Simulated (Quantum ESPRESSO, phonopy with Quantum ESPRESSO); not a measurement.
# GdAl (Pm-3m): linear response and finite displacements, part 2 of 3

Wanted: force constants of GdAl (Pm-3m) by two methods.

Quantum ESPRESSO 7.5; DFT PBEsol, scalar-relativistic, plane waves, PseudoDojo norm-conserving, 4f in core pseudopotentials.

So far. Step 2 (A first look): No gap opens on this mesh, so smearing is kept; the start stands at -2.4 GPa. Step 4 (Self-consistent run for the response): The cell stands at -0.066 GPa, close enough for phonons. The relaxed cell has a = 3.582 Å (conventional setting).

## Step 5: Linear response on the mesh

Linear response treats each wavevector in the unit cell, with no supercell; the 2×2×2 mesh fixes the range of the force constants to be had.

ph.in

```
phonons
 &inputph
    prefix='x',
    outdir='./tmp',
    fildyn='x.dyn',
    tr2_ph=1.0d-18,
    alpha_mix(1)=0.4,
    nmix_ph=8,
    ldisp=.true.,
    nq1=2,
    nq2=2,
    nq3=2,
 /
```

Launch:

```
$ OMP_NUM_THREADS=1 mpirun -n 4 ph.x -nk 4 -in ph.in > ph.out
```

Numbers of over 12 decimals in the logs are rounded to 6 here.

Output:

```text
[banners, grids, parts of the stress and lines that vanish by symmetry left out]
[banner, memory and clock lines left out]
Program PHONON v.7.5

     ./tmp/x.save/

     IMPORTANT: XC functional enforced from input :
     Exchange-correlation= PBESOL
                           (   1   4  10   8   0   0   0)
     Any further DFT definition will be discarded
     Please, verify this is what you really want

     G-vector sticks info

     Reading collected, re-writing distributed wavefunctions in ./tmp/

     Dynamical matrices for ( 2, 2, 2)  uniform grid of q-points
     (   4 q-points):
       N         xq(1)         xq(2)         xq(3)
       1   0.000000000   0.000000000   0.000000000
       2   0.000000000   0.000000000  -0.500000000
       3   0.000000000  -0.500000000  -0.500000000
       4  -0.500000000  -0.500000000  -0.500000000

     Number and degeneracy of irreps per q-point
       N         xq(1)         xq(2)         xq(3)   N irreps
       1   0.000000000   0.000000000   0.000000000       2
        3   3
       2   0.000000000   0.000000000  -0.500000000       4
        1   2   1   2
       3   0.000000000  -0.500000000  -0.500000000       4
        1   1   2   2
       4  -0.500000000  -0.500000000  -0.500000000       2
        3   3

     Calculation of q =    0.0000000   0.0000000   0.0000000

     phonons

     bravais-lattice index     =            0
     lattice parameter (alat)  =       6.7685  a.u.
     unit-cell volume          =     310.0809 (a.u.)^3
     number of atoms/cell      =            2
     number of atomic types    =            2
     kinetic-energy cut-off    =      44.0000  Ry
     charge density cut-off    =     176.0000  Ry
     convergence threshold     =      1.0E-18
     beta                      =       0.4000
     number of iterations used =            8
     Exchange-correlation= PBESOL
                           (   1   4  10   8   0   0   0)

     celldm(1)=    6.76849  celldm(2)=    0.00000  celldm(3)=    0.00000
     celldm(4)=    0.00000  celldm(5)=    0.00000  celldm(6)=    0.00000

     crystal axes: (cart. coord. in units of alat)
               a(1) = (  1.0000  0.0000  0.0000 )
               a(2) = (  0.0000  1.0000  0.0000 )
               a(3) = (  0.0000  0.0000  1.0000 )

     reciprocal axes: (cart. coord. in units 2 pi/alat)
               b(1) = (  1.0000  0.0000  0.0000 )
               b(2) = (  0.0000  1.0000  0.0000 )
               b(3) = (  0.0000  0.0000  1.0000 )

     Atoms inside the unit cell:

     Cartesian axes

     site n.  atom      mass           positions (alat units)
        1  Gd    157.2500   tau(    1) = (    0.00000    0.00000    0.00000  )
        2  Al     26.9815   tau(    2) = (    0.50000    0.50000    0.50000  )

     Computing dynamical matrix for
                    q = (   0.0000000   0.0000000   0.0000000 )

     49 Sym.Ops. (with q -> -q+G )

     G cutoff =  204.2379  (  12197 G-vectors)     FFT grid: ( 30, 30, 30)

     number of k points=    35  Marzari-Vanderbilt smearing, width (Ry)=  0.0200

     PseudoPot. # 1 for Gd read from file:
     ./pseudo/Gd.upf
     Pseudo is Norm-conserving + core correction, Zval = 11.0
     Using radial grid of 1776 points,  7 beta functions with:
                l(1) =   0
                l(2) =   0
                l(3) =   1
                l(4) =   1
                l(5) =   2
                l(6) =   2
                l(7) =   3

     PseudoPot. # 2 for Al read from file:
     ./pseudo/Al.upf
     Pseudo is Norm-conserving + core correction, Zval =  3.0
     Using radial grid of 1876 points,  6 beta functions with:
                l(1) =   0
                l(2) =   0
                l(3) =   1
                l(4) =   1
                l(5) =   2
                l(6) =   2

     Mode symmetry, O_h (m-3m)  point group:

     Atomic displacements:
     There are    2 irreducible representations

     Representation     1      3 modes -  To be done

     Representation     2      3 modes -  To be done

     Alpha used in Ewald sum =   1.8000

     Representation #   1 modes #   1   2   3

     Self-consistent Calculation
      thresh= 1.000E-02 alpha_mix =  0.400 |ddv_scf|^2 =  2.653E-08
      thresh= 1.629E-05 alpha_mix =  0.400 |ddv_scf|^2 =  1.567E-09
      thresh= 3.959E-06 alpha_mix =  0.400 |ddv_scf|^2 =  1.896E-10
      thresh= 1.377E-06 alpha_mix =  0.400 |ddv_scf|^2 =  1.196E-12
      thresh= 1.094E-07 alpha_mix =  0.400 |ddv_scf|^2 =  1.004E-13
      thresh= 3.169E-08 alpha_mix =  0.400 |ddv_scf|^2 =  1.193E-14
      thresh= 1.092E-08 alpha_mix =  0.400 |ddv_scf|^2 =  5.628E-17
      thresh= 7.502E-10 alpha_mix =  0.400 |ddv_scf|^2 =  2.432E-18
      thresh= 1.560E-10 alpha_mix =  0.400 |ddv_scf|^2 =  1.865E-20

     End of self-consistent calculation

     Convergence has been achieved

     Representation #   2 modes #   4   5   6

     Self-consistent Calculation
      thresh= 1.000E-02 alpha_mix =  0.400 |ddv_scf|^2 =  2.056E-06
      thresh= 1.434E-04 alpha_mix =  0.400 |ddv_scf|^2 =  7.462E-08
      thresh= 2.732E-05 alpha_mix =  0.400 |ddv_scf|^2 =  4.051E-09
      thresh= 6.365E-06 alpha_mix =  0.400 |ddv_scf|^2 =  7.211E-11
      thresh= 8.492E-07 alpha_mix =  0.400 |ddv_scf|^2 =  1.595E-12
[...]
End of self-consistent calculation

     Convergence has been achieved

     Number of q in the star =    1
     List of q in the star:
          1   0.000000000   0.000000000   0.000000000

     Diagonalizing the dynamical matrix

     q = (    0.000000000   0.000000000   0.000000000 )

 **************************************************************************
     freq (    1) =      -0.128824 [THz] =      -4.297105 [cm-1]
     freq (    2) =      -0.128824 [THz] =      -4.297105 [cm-1]
     freq (    3) =      -0.128824 [THz] =      -4.297105 [cm-1]
     freq (    4) =       6.678851 [THz] =     222.782501 [cm-1]
     freq (    5) =       6.678851 [THz] =     222.782501 [cm-1]
     freq (    6) =       6.678851 [THz] =     222.782501 [cm-1]
 **************************************************************************

     Mode symmetry, O_h (m-3m)  point group:

     freq (   1-   3) =         -4.3  [cm-1]   --> T_1u G_15  G_4- I
     freq (   4-   6) =        222.8  [cm-1]   --> T_1u G_15  G_4- I

     Calculation of q =    0.0000000   0.0000000  -0.5000000
     [... set-up and bands at k+q left out ...]

     Mode symmetry, D_4h(4/mmm) point group:

     Atomic displacements:
     There are    4 irreducible representations

     Representation     1      1 modes -  To be done

     Representation     2      2 modes -  To be done

     Representation     3      1 modes -  To be done

     Representation     4      2 modes -  To be done

     Message from routine init_vloc:
     Interpolation table for Vloc re-allocated

     Alpha used in Ewald sum =   1.8000

     Representation #   1 mode #   1

     Self-consistent Calculation

[...]
End of self-consistent calculation

     Convergence has been achieved

     Representation #   2 modes #   2   3

     Self-consistent Calculation

[...]
End of self-consistent calculation

     Convergence has been achieved

     Representation #   3 mode #   4

     Self-consistent Calculation

[...]
End of self-consistent calculation

     Convergence has been achieved

     Representation #   4 modes #   5   6

     Self-consistent Calculation

[...]
End of self-consistent calculation

     Convergence has been achieved

     Number of q in the star =    3
     List of q in the star:
          1   0.000000000   0.000000000  -0.500000000
          2   0.000000000  -0.500000000   0.000000000
          3  -0.500000000   0.000000000   0.000000000

     Diagonalizing the dynamical matrix

     q = (    0.000000000   0.000000000  -0.500000000 )

 **************************************************************************
     freq (    1) =       2.605275 [THz] =      86.902617 [cm-1]
     freq (    2) =       2.605275 [THz] =      86.902617 [cm-1]
     freq (    3) =       3.899377 [THz] =     130.069224 [cm-1]
     freq (    4) =       6.621782 [THz] =     220.878886 [cm-1]
     freq (    5) =       6.621782 [THz] =     220.878886 [cm-1]
     freq (    6) =       6.760608 [THz] =     225.509603 [cm-1]
 **************************************************************************

     Mode symmetry, D_4h(4/mmm) point group:

     freq (   1-   2) =         86.9  [cm-1]   --> E_u  X_5' M_5'
     freq (   3-   3) =        130.1  [cm-1]   --> A_2u X_4' M_4'
     freq (   4-   5) =        220.9  [cm-1]   --> E_g  X_5  M_5
     freq (   6-   6) =        225.5  [cm-1]   --> A_1g X_1  M_1

     Calculation of q =    0.0000000  -0.5000000  -0.5000000
     [... set-up and bands at k+q left out ...]

     Mode symmetry, D_4h(4/mmm) point group:

     Atomic displacements:
     There are    4 irreducible representations

     Representation     1      1 modes -  To be done

     Representation     2      1 modes -  To be done

     Representation     3      2 modes -  To be done

     Representation     4      2 modes -  To be done

     Alpha used in Ewald sum =   1.8000

     Representation #   1 mode #   1

     Self-consistent Calculation

[...]
End of self-consistent calculation

     Convergence has been achieved

     Representation #   2 mode #   2

     Self-consistent Calculation

[...]
End of self-consistent calculation

     Convergence has been achieved

     Representation #   3 modes #   3   4

     Self-consistent Calculation

[...]
End of self-consistent calculation

     Convergence has been achieved

     Representation #   4 modes #   5   6

     Self-consistent Calculation

[...]
End of self-consistent calculation

     Convergence has been achieved

     Number of q in the star =    3
     List of q in the star:
          1   0.000000000  -0.500000000  -0.500000000
          2  -0.500000000  -0.500000000   0.000000000
          3  -0.500000000   0.000000000  -0.500000000

     Diagonalizing the dynamical matrix

     q = (    0.000000000  -0.500000000  -0.500000000 )

 **************************************************************************
     freq (    1) =       0.809815 [THz] =      27.012527 [cm-1]
     freq (    2) =       0.809815 [THz] =      27.012527 [cm-1]
     freq (    3) =       2.072454 [THz] =      69.129629 [cm-1]
     freq (    4) =       7.130592 [THz] =     237.850935 [cm-1]
     freq (    5) =       7.774408 [THz] =     259.326340 [cm-1]
     freq (    6) =       7.774408 [THz] =     259.326340 [cm-1]
 **************************************************************************

     Mode symmetry, D_4h(4/mmm) point group:

     freq (   1-   2) =         27.0  [cm-1]   --> E_u  X_5' M_5'
     freq (   3-   3) =         69.1  [cm-1]   --> A_2u X_4' M_4'
     freq (   4-   4) =        237.9  [cm-1]   --> B_1u X_2' M_2'
     freq (   5-   6) =        259.3  [cm-1]   --> E_u  X_5' M_5'

     Calculation of q =   -0.5000000  -0.5000000  -0.5000000
     [... set-up and bands at k+q left out ...]

     Mode symmetry, O_h (m-3m)  point group:

     Atomic displacements:
     There are    2 irreducible representations

     Representation     1      3 modes -  To be done

     Representation     2      3 modes -  To be done

     Alpha used in Ewald sum =   1.8000

     Representation #   1 modes #   1   2   3

     Self-consistent Calculation

[...]
End of self-consistent calculation

     Convergence has been achieved

     Representation #   2 modes #   4   5   6

     Self-consistent Calculation

[...]
thresh= 1.124E-05 alpha_mix =  0.400 |ddv_scf|^2 =  3.516E-09

      thresh= 5.929E-06 alpha_mix =  0.400 |ddv_scf|^2 =  1.464E-11

      thresh= 3.826E-07 alpha_mix =  0.400 |ddv_scf|^2 =  4.838E-13

      thresh= 6.955E-08 alpha_mix =  0.400 |ddv_scf|^2 =  1.034E-13

      thresh= 3.215E-08 alpha_mix =  0.400 |ddv_scf|^2 =  2.578E-16

      thresh= 1.606E-09 alpha_mix =  0.400 |ddv_scf|^2 =  3.458E-18

      thresh= 1.860E-10 alpha_mix =  0.400 |ddv_scf|^2 =  4.850E-20

     End of self-consistent calculation

     Convergence has been achieved

     Number of q in the star =    1
     List of q in the star:
          1  -0.500000000  -0.500000000  -0.500000000

     Diagonalizing the dynamical matrix

     q = (   -0.500000000  -0.500000000  -0.500000000 )

 **************************************************************************
     freq (    1) =       3.777790 [THz] =     126.013513 [cm-1]
     freq (    2) =       3.777790 [THz] =     126.013513 [cm-1]
     freq (    3) =       3.777790 [THz] =     126.013513 [cm-1]
     freq (    4) =       7.712104 [THz] =     257.248087 [cm-1]
     freq (    5) =       7.712104 [THz] =     257.248087 [cm-1]
     freq (    6) =       7.712104 [THz] =     257.248087 [cm-1]
 **************************************************************************

     Mode symmetry, O_h (m-3m)  point group:

     freq (   1-   3) =        126.0  [cm-1]   --> T_1u G_15  G_4-
     freq (   4-   6) =        257.2  [cm-1]   --> T_2g G_25' G_5+


[key lines of the parts left out:]
the Fermi energy is    10.1263 ev
```

It took 2.9 min on 4 MPI ranks of Arm Neoverse V2, shared host.

Read from the output:

| Property | Result |
| --- | --- |
| largest acoustic frequency at the zone centre before the sum rule | -4.3 cm⁻¹ |
| highest optical zone-centre mode (no LO-TO term) | 222.8 cm⁻¹ |
| lowest optical zone-centre mode | 222.8 cm⁻¹ |
| lowest mode on the q mesh (acoustic ones at the zone centre apart) | 27.01 cm⁻¹ |

Frequencies (cm⁻¹) at each irreducible wavevector; negative means imaginary. Frequencies by wavevector:

```csv
q (fractions),star,mode 1,mode 2,mode 3,mode 4,mode 5,mode 6
0 0 0,1,-4.3,-4.3,-4.3,222.8,222.8,222.8
0 0 -0.5,3,86.9,86.9,130.1,220.9,220.9,225.5
0 -0.5 -0.5,3,27.01,27.01,69.13,237.8,259.3,259.3
-0.5 -0.5 -0.5,1,126,126,126,257.2,257.2,257.2
```

The acoustic modes at Γ come out as far as 4.3 cm⁻¹ from zero, where they should vanish, a small numerical error.

## Step 6: Fourier transform to real space

The dynamical matrices of the mesh are Fourier-transformed to force constants in real space.

q2r.in

```
 &input
    fildyn='x.dyn',
    zasr='crystal',
    flfrc='x.fc',
 /
```

Launch:

```
$ q2r.x < q2r.in > q2r.out
```

Output:

```text
[banners, grids, parts of the stress and lines that vanish by symmetry left out]
[banner, memory and clock lines left out]
Program Q2R v.7.5

  reading grid info from file x.dyn0

  reading force constants from file x.dyn1
  Dielectric Tensor not found
  nqs=            1
 q=   0.00000000  0.00000000  0.00000000
  reading force constants from file x.dyn2
  nqs=            3
 q=   0.00000000  0.00000000 -0.50000000
[...]
reading force constants from file x.dyn3
  nqs=            3
[...]
q=  -0.50000000  0.00000000 -0.50000000
  reading force constants from file x.dyn4
  nqs=            1
 q=  -0.50000000 -0.50000000 -0.50000000

      q-space grid ok, #points =    8

      fft-check success (sum of imaginary terms < 10^-12)
```

Wall time 0.47 s (1 thread).

## Step 7: Interpolated phonon bands

From the force constants any wavevector is cheap; points of the mesh come back as solved, but for the sum rule and, in polar crystals, the LO-TO term at Γ; the rest is interpolation.

matdyn.in

```
 &input
    asr='crystal',
    flfrc='x.fc',
    flfrq='x.freq',
    flvec='x.modes',
    q_in_band_form=.true.,
    q_in_cryst_coord=.true.,
 /
8
  0.0000000   0.0000000   0.0000000  12  ! GAMMA
  0.0000000   0.5000000   0.0000000  12  ! X
  0.5000000   0.5000000   0.0000000  12  ! M
  0.0000000   0.0000000   0.0000000  12  ! GAMMA
  0.5000000   0.5000000   0.5000000  12  ! R
  0.0000000   0.5000000   0.0000000   1  ! X
  0.5000000   0.5000000   0.5000000  12  ! R
  0.5000000   0.5000000   0.0000000   1  ! M
```

Launch:

```
$ matdyn.x -in matdyn.in > matdyn.out
```

Output:

```text
[banner, memory and clock lines left out]
Program MATDYN v.7.5

 mass for atomic type   1 not given; uses mass from file x.fc
 mass for atomic type   2 not given; uses mass from file x.fc
 Norm of the difference between old and new effective charges:    0.000000

 Norm of the difference between old and new force-constants:   0.000125904

     Message from routine matdyn:
     Z* not found in file x.fc, TO-LO splitting at q=0 will be absent!
     Message from routine matdyn:
     Z* not found in file x.fc, TO-LO splitting at q=0 will be absent!

Note: The following floating-point exceptions are signalling: IEEE_UNDERFLOW_FLAG
```

The job ended after 0.47 s (1 thread).

Read from the output:

- lowest frequency on the path: 0 cm⁻¹
- mean frequency: 158.2 cm⁻¹
- Debye temperature (second moment): 331 K
- logarithmic mean frequency: 132.5 cm⁻¹

Matdyn.x, sum rule crystal. Phonon branches along the path, in cm⁻¹:

```csv
point,branch 1,branch 2,branch 3,branch 4,branch 5,branch 6
Γ,0,0,0,223,223,223
X,87,87,130,221,221,226
M,27,27,69,238,259,259
Γ,0,0,0,223,223,223
R,126,126,126,257,257,257
X,87,87,130,221,221,226
jump to R,126,126,126,257,257,257
M,27,27,69,238,259,259
```

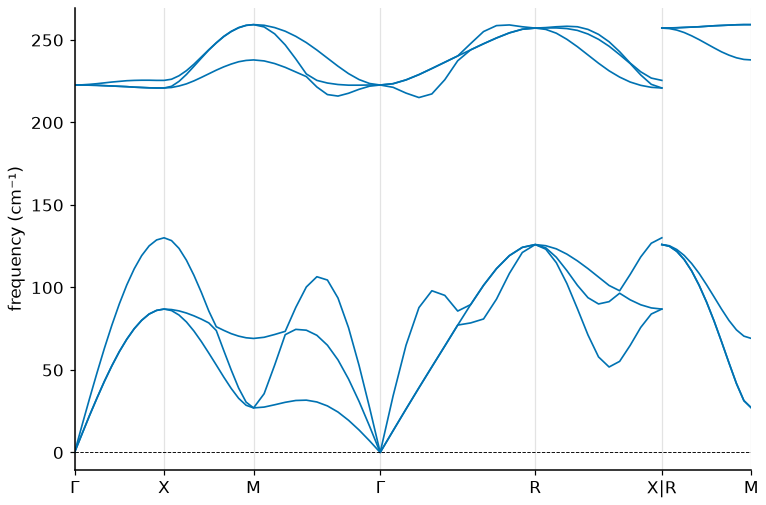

Phonon branches along the path.

Lowest modes at the softest wavevector of the mesh; phase exp(i q.(R + tau)). Modes at q = (0.500, 0.500, 0.000), with each element's share of the kinetic energy:

```csv
mode,frequency (cm⁻¹),Gd %,Al %
1,27.0,76,24
2,27.0,76,24
3,69.1,100,0
4,237.9,0,100
5,259.3,24,76
6,259.3,24,76
```

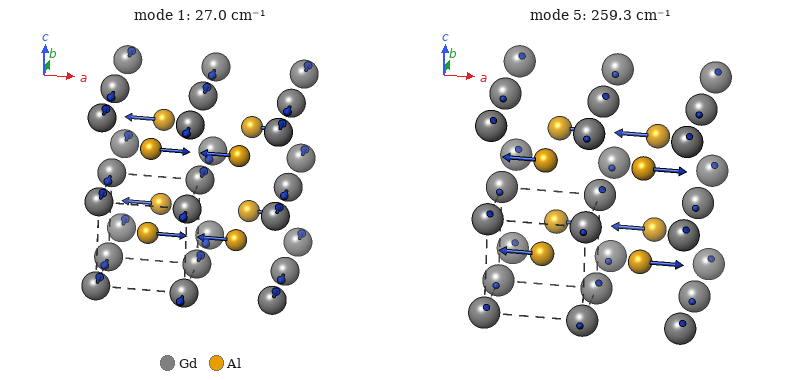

Displacement patterns of modes 1 and 5 at q = (0.500, 0.500, 0.000); arrows are exaggerated. 2×2×2 cells are drawn. Some periodic images of atoms are drawn too.

Force constants by pair (phonopy on the run's constants); pairs near half the supercell's span include their periodic images. Pair force constants, by row:

```csv
atom,neighbour,distance (Å),third of the trace (eV/Å²),along the pair's line (eV/Å²)
Gd1,itself,0,6.786,–
Gd1,Al,3.102,-0.5251,-2.236
Gd1,Gd,3.582,-0.7841,-2.862
Gd1,Gd,5.065,-0.0315,0.1046
Gd1,Gd,6.204,-0.1386,-0.1386
Al2,itself,0,5.154,–
Al2,Gd,3.102,-0.5251,-2.236
Al2,Al,3.582,-0.3377,-0.2798
Al2,Al,5.065,0.0766,0.0135
Al2,Al,6.204,-0.1696,-0.1696
```

Harmonic mean-square displacement, third of the trace. Mean-square displacements:

```csv
T (K),Gd1 U_eq (Å²),Al2 U_eq (Å²)
0,0.00143,0.00339
100,0.00356,0.00555
300,0.01004,0.01327
600,0.01995,0.02581
```

Mode patterns, pair constants, displacements and means over the zone were worked out by phonopy from the force constants of q2r.x.

All branches are real along the path.

## Step 8: Density of states

Sums over the zone need many more wavevectors than were solved, so the interpolation is sampled on a dense mesh.

matdyn.in

```
 &input
    asr='crystal',
    flfrc='x.fc',
    dos=.true.,
    fldos='x.dos',
    nk1=13,
    nk2=13,
    nk3=13,
    deltaE=1.0,
 /
```

Launch:

```
$ matdyn.x -in matdyn.in > matdyn.out
```

Output:

```text
[banner, memory and clock lines left out]
Program MATDYN v.7.5

 mass for atomic type   1 not given; uses mass from file x.fc
 mass for atomic type   2 not given; uses mass from file x.fc
 Norm of the difference between old and new effective charges:    0.000000

 Norm of the difference between old and new force-constants:   0.000125904

     Message from routine matdyn:
     Z* not found in file x.fc, TO-LO splitting at q=0 will be absent!

Note: The following floating-point exceptions are signalling: IEEE_UNDERFLOW_FLAG
```

Wall time 1.6 s (1 thread).

This step gave:

```
share of modes beyond 3i cm⁻¹ on the dense interpolated mesh : 0
zero-point energy per atom                                   : 29.31 meV
heat capacity at 300 K                                       : 23.52 J/(mol atoms K)
vibrational entropy at 300 K                                 : 37.05 J/(mol atoms K)
```

The phonon density of states has structure finer than the step of the table below, so its rows give means over 10 cm⁻¹, whole bins alone (the curve runs from 0 to 260 cm⁻¹). Peaks (cm⁻¹: height): total 54.0: 0.0457, 75.0: 0.0628, 96.0: 0.0575, 224.0: 0.0869, 258.0: 0.0969; Al 224.0: 0.0823, 258.0: 0.0829; Gd 54.0: 0.0390, 75.0: 0.0585, 96.0: 0.0537, 256.0: 0.0143.

Tetrahedra. Phonon density of states against wavenumber; means over each step; values in 1/cm⁻¹/cell:

```csv
wavenumber (cm⁻¹),total,Al,Gd
10,2.2e-4,3.2e-5,1.8e-4
20,0.00138,2.0e-4,0.00118
30,0.00646,0.00108,0.00537
40,0.0188,0.00342,0.0154
50,0.0322,0.00505,0.0271
60,0.0318,0.00428,0.0275
70,0.0384,0.00366,0.0347
80,0.0495,0.00344,0.0461
90,0.0409,0.00323,0.0376
100,0.0480,0.00273,0.0453
110,0.0236,0.00104,0.0226
120,0.00857,2.4e-4,0.00832
130,2.5e-4,5.0e-6,2.5e-4
140,0,0,0
150,0,0,0
160,0,0,0
170,0,0,0
180,0,0,0
190,0,0,0
200,0,0,0
210,0,0,0
220,0.0459,0.0441,0.00184
230,0.0792,0.0747,0.00446
240,0.0703,0.0635,0.00677
250,0.0691,0.0589,0.0102
```

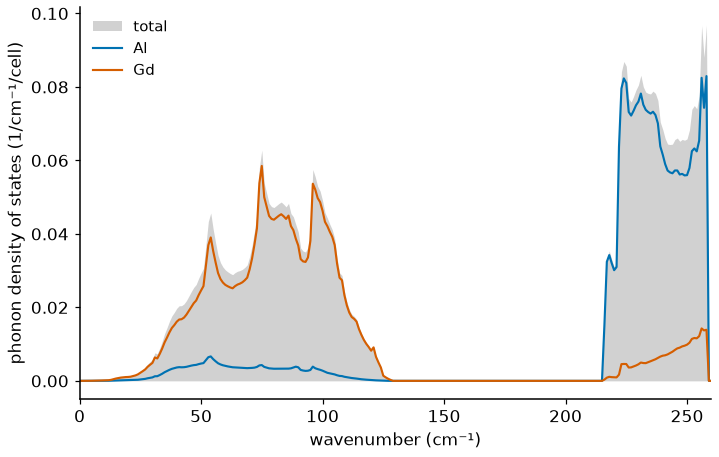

Phonon density of states, plotted against wavenumber.

Harmonic thermodynamic functions per atom, summed over the density of states scaled to three modes an atom; melting is ignored. Thermodynamic functions:

```csv
T (K),F_vib (meV/atom),S (J/mol-atom/K),C_V (J/mol-atom/K)
0,29.31,0,0
50,28.34,5.624,9.003
100,23.13,14.31,16.29
200,0.83,27.8,21.95
300,-33.04,37.05,23.52
400,-75.15,43.91,24.12
500,-123.6,49.33,24.41
600,-177.1,53.79,24.57
700,-234.8,57.59,24.67
800,-296.3,60.89,24.73
900,-360.9,63.8,24.77
1000,-428.4,66.41,24.81
```

At 300 K the heat capacity has reached 94 % of the Dulong-Petit value.

(Continued in part 3 of 3.)

[Host names and launcher messages were left out of these logs when they were recorded.]

[Logs are printed without paths, hosts, clocks, repeated set-up lines and the standing remarks that a program may print on its own settings, such as how far it seeks lower states.]

[Hosts, paths, dates, database ids (printed as entryN), source tags and the programs' standing remarks are cut or masked in the printed files.]
